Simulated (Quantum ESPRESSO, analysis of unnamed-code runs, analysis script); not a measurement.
## V_O in Al2O3 (R-3c): levels at two cutoffs (Quantum ESPRESSO)

Aim: the levels and formation energies of V_O in Al2O3 (R-3c), first at a low plane-wave cutoff, which gives cheap structures, then at a higher one. The model is a cell of 80 host atoms with 1 O taken out.

Main program and level: Quantum ESPRESSO 7.5; two cutoffs on one cell.

**1. The structure**

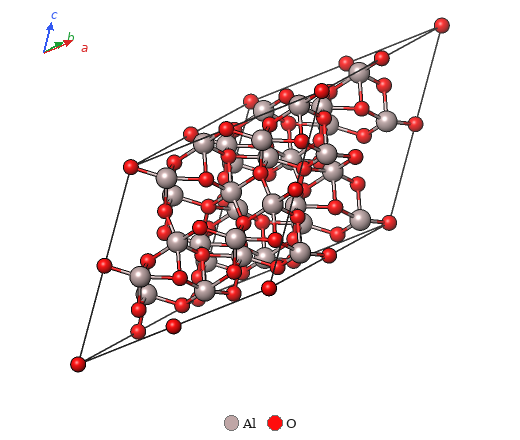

The cell as given, slightly off an axis (aluminium light grey, oxygen red). Bonds to atoms that aren't drawn are left out. Some periodic images of atoms are drawn too.

The cell holds 79 atoms: 32 Al and 47 O. Its edges and angles: a = 10.147 Å, b = 10.147 Å, c = 10.147 Å, α = 55.4°, β = 55.4°, γ = 55.4°. It derives from Al2O3 (space group R-3c). Nearest the centre at fractional (0.625, 0.278, 0.472): Al2 at 1.84 Å, Al41 at 1.84 Å, Al52 at 1.95 Å, Al53 at 1.95 Å, O79 at 2.50 Å, O16 at 2.50 Å, O57 at 2.59 Å, O18 at 2.59 Å.

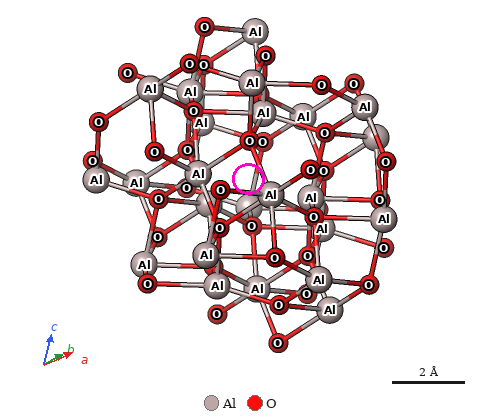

The atoms within 5 Å of the centre. A ring marks the centre wherever it is empty.

Structure file:

```xyz
79
Lattice="4.7131 2.7211 8.5647 -4.7131 2.7211 8.5647 0.0000 -5.4422 8.5647" Properties=species:S:1:pos:R:3 pbc="T T T"
Al    0.0000    0.0000    8.3236
Al    0.0000    0.0000   10.9469
Al    0.0000    0.0000    1.9001
Al    0.0000    0.0000    4.5234
O     0.9151   -1.3605    5.3529
O     1.6358    0.1122    7.4941
O    -1.6358   -0.1122    5.3529
O     0.7207    1.4727    5.3529
O    -0.7207   -1.4727    7.4941
O    -0.9151    1.3605    7.4941
Al    0.0000   -2.7211   12.6060
Al    0.0000   -2.7211   15.2292
Al    0.0000   -2.7211    6.1825
Al    0.0000   -2.7211    8.8057
O     0.9151   -4.0816    9.6353
O     1.6358   -2.6089   11.7764
O    -1.6358   -2.8333    9.6353
O     0.7207   -1.2483    9.6353
O    -0.7207   -4.1938   11.7764
O    -0.9151   -1.3605   11.7764
Al   -2.3565    1.3605   12.6060
Al   -2.3565    1.3605   15.2292
Al   -2.3565    1.3605    6.1825
Al   -2.3565    1.3605    8.8057
O    -1.4415    0.0000    9.6353
O    -0.7207    1.4727   11.7764
O    -3.9923    1.2483    9.6353
O    -1.6358    2.8333    9.6353
O    -3.0773   -0.1122   11.7764
O    -3.2716    2.7211   11.7764
Al   -2.3565   -1.3605   16.8883
Al   -2.3565   -1.3605   19.5116
Al   -2.3565   -1.3605   10.4648
Al   -2.3565   -1.3605   13.0880
O    -1.4415   -2.7211   13.9176
O    -0.7207   -1.2483   16.0588
O    -3.9923   -1.4727   13.9176
O    -1.6358    0.1122   13.9176
O    -3.0773   -2.8333   16.0588
O    -3.2716    0.0000   16.0588
Al    2.3565    1.3605   12.6060
Al    2.3565    1.3605   15.2292
Al    2.3565    1.3605    6.1825
Al    2.3565    1.3605    8.8057
O     3.2716    0.0000    9.6353
O     3.9923    1.4727   11.7764
O     0.7207    1.2483    9.6353
O     3.0773    2.8333    9.6353
O     1.4415    2.7211   11.7764
Al    2.3565   -1.3605   16.8883
Al    2.3565   -1.3605   19.5116
Al    2.3565   -1.3605   10.4648
Al    2.3565   -1.3605   13.0880
O     3.2716   -2.7211   13.9176
O     3.9923   -1.2483   16.0588
O     0.7207   -1.4727   13.9176
O     3.0773    0.1122   13.9176
O     1.6358   -2.8333   16.0588
O     1.4415    0.0000   16.0588
Al    0.0000    2.7211   16.8883
Al    0.0000    2.7211   19.5116
Al    0.0000    2.7211   10.4648
Al    0.0000    2.7211   13.0880
O     0.9151    1.3605   13.9176
O     1.6358    2.8333   16.0588
O    -1.6358    2.6089   13.9176
O     0.7207    4.1938   13.9176
O    -0.7207    1.2483   16.0588
O    -0.9151    4.0816   16.0588
Al    0.0000    0.0000   21.1707
Al    0.0000    0.0000   23.7939
Al    0.0000    0.0000   14.7472
Al    0.0000    0.0000   17.3704
O     0.9151   -1.3605   18.1999
O     1.6358    0.1122   20.3411
O    -1.6358   -0.1122   18.1999
O     0.7207    1.4727   18.1999
O    -0.7207   -1.4727   20.3411
O    -0.9151    1.3605   20.3411
```

The host's dielectric constants go in as inputs: (3.30, 3.30, 3.26) along x, y and z for the electrons alone, (9.71, 9.71, 11.85) along x, y and z with the ions, from a response run on this crystal (DFPT, PBEsol, ph.x of Quantum ESPRESSO) at that run's own cell.

The relaxed host is scaled by −1.4 % along all axes; the dielectric constants are those of the unstrained host.

The cell's shortest repeat is 9.4 Å.

**2. The charge states at 27 Ry**

Each charge needs its own total energy at its own relaxed structure. The atoms start from small random displacements, which break the symmetry of the ideal sites. A uniform background keeps charged cells neutral.

Method: Quantum ESPRESSO plane-wave DFT, PBEsol, GBRV 1.5 PBEsol potentials. One state in full; the table below says how the others differ.

The input, pw.in:

```
&CONTROL
  calculation = 'relax'
  prefix = 'pwscf'
  outdir = './tmp'
  pseudo_dir = './pseudo'
  tprnfor = .true.
  disk_io = 'low'
  nstep = 70
  forc_conv_thr = 0.00097
  etot_conv_thr = 0.0001
/
&SYSTEM
  ibrav = 0
  nat = 79
  ntyp = 2
  ecutwfc = 27
  ecutrho = 216
  nbnd = 192
  occupations = 'fixed'
  tot_charge = 2
  nosym = .true.
/
&ELECTRONS
  conv_thr = 8d-08
  electron_maxstep = 100
  mixing_beta = 0.5
/
&IONS
  ion_dynamics = 'bfgs'
/
ATOMIC_SPECIES
Al    26.9815 al_pbesol_v1.uspp.F.UPF
O     15.9990 o_pbesol_v1.2.uspp.F.UPF
CELL_PARAMETERS angstrom
   4.7130616106    2.7210874416    8.5646766432
  -4.7130616106    2.7210874416    8.5646766432
   0.0000000000   -5.4421748834    8.5646766432
ATOMIC_POSITIONS crystal
Al     0.3270372256    0.3260620292    0.3244102285
Al     0.4298526644    0.4198731506    0.4269394283
[... 13 atom lines left out ...]
O      0.4730212231    0.1205122878    0.7764552432
[... 1 atom line left out ...]
O      0.3778789007    0.2249955209    0.5275910622
[... 22 atom lines left out ...]
Al     0.8266183640    0.3182271768    0.3278769383
[... 3 atom lines left out ...]
O      0.7217252560    0.0295095230    0.3695268565
[... 1 atom line left out ...]
O      0.5289601205    0.3801833527    0.2168895253
[... 4 atom lines left out ...]
Al     0.5771781500    0.0711942524    0.5696304110
Al     0.6802351080    0.1733474141    0.6715928046
[... 2 atom lines left out ...]
O      0.5244977579    0.3718073412    0.7278608578
O      0.8735548308    0.2173037102    0.5294447036
[... 6 atom lines left out ...]
O      0.7225153440    0.5259070022    0.3805697016
[... 14 atom lines left out ...]
O      0.7734134871    0.9710738673    0.6253738373
K_POINTS crystal
1
0.25 0.25 0.25 1.0
```

The input, pp_potential.in:

```
&INPUTPP
  prefix = 'pwscf'
  outdir = './tmp'
  filplot = 'potential.dat'
  plot_num = 11
/
&PLOT
  nfile = 1
  filepp(1) = 'potential.dat'
  iflag = 3
  output_format = 6
  fileout = 'potential.cube'
/
```

Launch:

```
$ OMP_NUM_THREADS=1 mpirun -n 2 pw.x -in pw.in > pw.out
$ OMP_NUM_THREADS=1 mpirun -n 2 pp.x -in pp_potential.in > pp_potential.out
```

Log:

```text
[shortened: banners, details of potentials and solvers, and blank lines are left out]
     bravais-lattice index     =            0
     lattice parameter (alat)  =      19.1759  a.u.
     unit-cell volume          =    4447.3820 (a.u.)^3
     number of atoms/cell      =           79
     number of atomic types    =            2
     number of electrons       =       376.00
     number of Kohn-Sham states=          192
     kinetic-energy cutoff     =      27.0000  Ry
     charge density cutoff     =     216.0000  Ry
     scf convergence threshold =      8.0E-08
     mixing beta               =       0.5000
     number of iterations used =            8  plain     mixing
     energy convergence thresh.=      1.0E-04
     force convergence thresh. =      9.7E-04
     Exchange-correlation= SLA  PW   PSX  PSC
                           (   1   4  10   8   0   0   0)
     nstep                     =           70
     crystal axes: (cart. coord. in units of alat)
               a(1) = (   0.464457   0.268155   0.844022 )
[...]
total energy              =   -1738.92966383 Ry
     estimated scf accuracy    <          2.5E-09 Ry
     iteration #  6     ecut=    27.00 Ry     beta= 0.50
[...]
k = 0.0000 0.0000 0.2962 ( 10542 PWs)   bands (ev):
   -11.4963 -10.9652 -10.5819 -10.5100 -10.4333 -10.4069 -10.3619 -10.3449
[...]
highest occupied, lowest unoccupied level (ev):     7.8403   11.4609
!    total energy              =   -1738.92966383 Ry
     estimated scf accuracy    <          1.6E-10 Ry
[...]
convergence has been achieved in   6 iterations
     Forces acting on atoms (cartesian axes, Ry/au):
     atom    1 type  1   force =    -0.00010531   -0.00017670   -0.00016078
[...]
Total force =     0.004326     Total SCF correction =     0.000032
[...]
bfgs converged in  13 scf cycles and  12 bfgs steps
[...]
End of BFGS Geometry Optimization
     Final energy             =   -1738.9296638266 Ry
[...]
ATOMIC_POSITIONS (crystal)
Al               0.3226332238        0.3213984549        0.3212740000
[...]
JOB DONE.
```

Elapsed: 12 min, on 2 MPI ranks of Arm Neoverse V1, shared host; peak memory 1.2 GiB; 25 min of CPU time.

The runs, on 2 MPI ranks of Arm Neoverse V1, shared host:

```tsv
charge	moment held (μB)	k-points	occupations	outcome	force calls	largest force component (eV/Å)	time
0	no spin	one point at (¼, ¼, ¼)	fixed	converged	11	0.024	9.9 min
+2	no spin	one point at (¼, ¼, ¼)	fixed	converged	13	0.019	12 min
+1	1	one point at (¼, ¼, ¼)	fixed	converged	11	0.025	22 min
```

**3. The charge states at 40 Ry**

Each charge needs its own total energy at its own relaxed structure. These runs start from structures relaxed at a lower cutoff in the same cell. A uniform background keeps charged cells neutral.

Method: Quantum ESPRESSO plane-wave DFT, PBEsol, GBRV 1.5 PBEsol potentials. One state in full; the table below says how the others differ.

The input, pw.in:

```
&CONTROL
  calculation = 'relax'
  prefix = 'pwscf'
  outdir = './tmp'
  pseudo_dir = './pseudo'
  tprnfor = .true.
  disk_io = 'low'
  nstep = 70
  forc_conv_thr = 0.00097
  etot_conv_thr = 0.0001
/
&SYSTEM
  ibrav = 0
  nat = 79
  ntyp = 2
  ecutwfc = 40
  ecutrho = 324
  nbnd = 192
  occupations = 'fixed'
  tot_charge = 2
  nosym = .true.
/
&ELECTRONS
  conv_thr = 8d-08
  electron_maxstep = 100
  mixing_beta = 0.5
/
&IONS
  ion_dynamics = 'bfgs'
/
ATOMIC_SPECIES
Al    26.9815 al_pbesol_v1.uspp.F.UPF
O     15.9990 o_pbesol_v1.2.uspp.F.UPF
CELL_PARAMETERS angstrom
   4.7130616106    2.7210874416    8.5646766432
  -4.7130616106    2.7210874416    8.5646766432
   0.0000000000   -5.4421748834    8.5646766432
ATOMIC_POSITIONS crystal
Al     0.3226332238    0.3213984549    0.3212740000
Al     0.3991232235    0.4444652608    0.4186788938
[... 13 atom lines left out ...]
O      0.4794760987    0.1298325578    0.7640618383
[... 1 atom line left out ...]
O      0.3806461165    0.2248190832    0.5265630319
[... 22 atom lines left out ...]
Al     0.8524816370    0.3303678084    0.3046533763
[... 3 atom lines left out ...]
O      0.7189827230    0.0366725239    0.3772778380
[... 1 atom line left out ...]
O      0.5293383991    0.3745206021    0.2287780758
[... 4 atom lines left out ...]
Al     0.5689373934    0.0554850678    0.5836424266
Al     0.6827241661    0.1653649260    0.6936701019
[... 2 atom lines left out ...]
O      0.5327141211    0.3718198475    0.7123022421
O      0.8709448378    0.2225816854    0.5241808528
[... 6 atom lines left out ...]
O      0.7223088426    0.5203874394    0.3745842642
[... 14 atom lines left out ...]
O      0.7722270643    0.9849311025    0.6192771587
K_POINTS crystal
1
0.25 0.25 0.25 1.0
```

pp_potential.in is that of step 2.

Log:

```text
[shortened: banners, details of potentials and solvers, and blank lines are left out]
[banner, memory and clock lines left out]
     bravais-lattice index     =            0
     lattice parameter (alat)  =      19.1759  a.u.
     unit-cell volume          =    4447.3820 (a.u.)^3
     number of atoms/cell      =           79
     number of atomic types    =            2
     number of electrons       =       376.00
     number of Kohn-Sham states=          192
     kinetic-energy cutoff     =      40.0000  Ry
     charge density cutoff     =     324.0000  Ry
     scf convergence threshold =      8.0E-08
     mixing beta               =       0.5000
     number of iterations used =            8  plain     mixing
     energy convergence thresh.=      1.0E-04
     force convergence thresh. =      9.7E-04
     Exchange-correlation= SLA  PW   PSX  PSC
                           (   1   4  10   8   0   0   0)
     nstep                     =           70
     crystal axes: (cart. coord. in units of alat)
[...]
energy             new  =   -1740.1809697755 Ry
     new trust radius        =       0.0026679420 bohr
[...]
ATOMIC_POSITIONS (crystal)
Al               0.3226188713        0.3214030010        0.3212886110
[...]
Self-consistent Calculation
[...]
k = 0.0000 0.0000 0.2962 ( 18945 PWs)   bands (ev):
   -11.4514 -10.9179 -10.5317 -10.4592 -10.3824 -10.3562 -10.3104 -10.2933
[...]
highest occupied, lowest unoccupied level (ev):     7.8393   11.4492
!    total energy              =   -1740.18119141 Ry
[...]
convergence has been achieved in   6 iterations
     Forces acting on atoms (cartesian axes, Ry/au):
     atom    1 type  1   force =    -0.00000899    0.00000948    0.00011707
[...]
Total force =     0.003052     Total SCF correction =     0.000047
[...]
bfgs converged in   3 scf cycles and   2 bfgs steps
[...]
End of BFGS Geometry Optimization
     Final energy             =   -1740.1811914110 Ry
[...]
ATOMIC_POSITIONS (crystal)
Al               0.3226089266        0.3214051699        0.3213152893
```

The job ended after 5.5 min (2 MPI ranks; peak memory 2 GiB; 11 min of CPU time).

The runs, on 2 MPI ranks of Arm Neoverse V1, shared host:

```tsv
charge	moment held (μB)	k-points	occupations	outcome	force calls	largest force component (eV/Å)	time
0	no spin	one point at (¼, ¼, ¼)	fixed	converged	3	0.014	5.6 min
+2	no spin	one point at (¼, ¼, ¼)	fixed	converged	3	0.016	5.5 min
+1	1	one point at (¼, ¼, ¼)	fixed	converged	3	0.017	12 min
```

**4. Corrections**

A charged cell interacts with its periodic copies and the background. The energy of a point charge, screened by the host's static dielectric constant, removes the leading part. The potential at far atoms (Gaussian weight of 0.7 Å), less the host's and less the model's, gives a shift, which enters times the charge. Each cutoff has its own host run, band edges and elemental references.

The cutoff of 27 Ry, by state, in eV:

```tsv
charge	moment (μB)	energy over the host, electrons at the valence top	point-charge term	shift at far sites	its spread	correction
0	0	442.818	0.000	-0.105	0.022	0.000
+1	1	440.129	0.230	-0.150	0.030	0.081
+2	0	437.496	0.921	-0.195	0.080	0.532
```

The cutoff of 40 Ry, by state, in eV:

```tsv
charge	moment (μB)	energy over the host, electrons at the valence top	point-charge term	shift at far sites	its spread	correction
0	0	443.187	0.000	-0.104	0.022	0.000
+1	1	440.461	0.230	-0.149	0.031	0.081
+2	0	437.795	0.921	-0.193	0.079	0.535
```

**5. Side by side**

Gap and levels in eV, each from its own valence top; in brackets without the correction:

```tsv
cutoff	gap	(+2/+1)	(+1/0)
27 Ry	6.420	2.181 (2.633)	2.609 (2.690)
40 Ry	6.512	2.212 (2.665)	2.645 (2.726)
```

Formation energies in eV, Fermi level at the valence top, the exchanged atoms taken from or given to their elements:

```tsv
charge	27 Ry	40 Ry	difference
+2	1.971	1.881	-0.090
+1	4.152	4.092	-0.060
0	6.761	6.737	-0.024
```

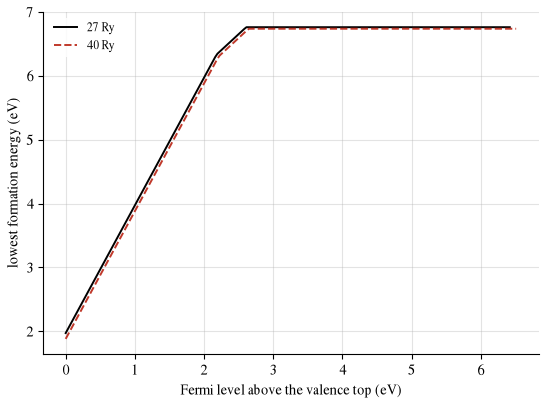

Lowest formation energy against the Fermi level, by cutoff.

**6. Results**

```json
{"difference in the gap": "0.092 eV", "largest difference in a level": "0.036 eV", "largest difference in a formation energy": "0.090 eV"}
```

What this shows: The corrected levels differ by at most 0.036 eV, at (+1/0), the gaps by 0.092 eV and the formation energies by 0.090 eV. The cutoff of 27 Ry gives (+2/+1) at 2.18 and (+1/0) at 2.61 eV above the valence top, in a gap of 6.42 eV (charges 0 to +2 were run). The cutoff of 40 Ry gives (+2/+1) at 2.21 and (+1/0) at 2.65 eV above the valence top, in a gap of 6.51 eV (charges 0 to +2 were run). From the first structures the second relaxations gained at most 0.003 eV. The remarks that follow take the numbers of the cutoff of 40 Ry. The cell is strained by -1.40 % along each axis, and the dielectric constants are those of the unstrained crystal. The potential shift scatters over the far sites; times the charge that is up to 0.16 eV, a measure of how far the corrections hold. Under Al-rich conditions the lowest formation energy of the charges run is negative for Fermi levels from 0.00 to 1.63 eV. The elemental reference is the O2 molecule, taken at 0 K, with no correction of the binding and no zero-point energy. Core time for the states listed: 88 min with the cutoff of 27 Ry, from displaced ideal sites, 46 min with the cutoff of 40 Ry from relaxed ones, on shared hosts. Two cutoffs alone don't show that the higher one is converged. Keep in mind: one k-point off the zone centre stands for the whole zone; PBEsol makes the gap too small and tends to spread out bound carriers.

[Logs are printed without paths, hosts, clocks, repeated set-up lines and the standing remarks that a program may print on its own settings, such as how far it seeks lower states.]

[Hosts, paths, dates, database ids (printed as entryN), source tags and the programs' standing remarks are cut or masked in the printed files.]

[Where a table of states has a column of steps, it counts the stored structures, which are thinned; the runs took as many ionic steps or more.]

[For some hosts the program warned that the k-mesh of the response run may be too coarse for force constants and the static dielectric constant; such warnings are not shown here.]
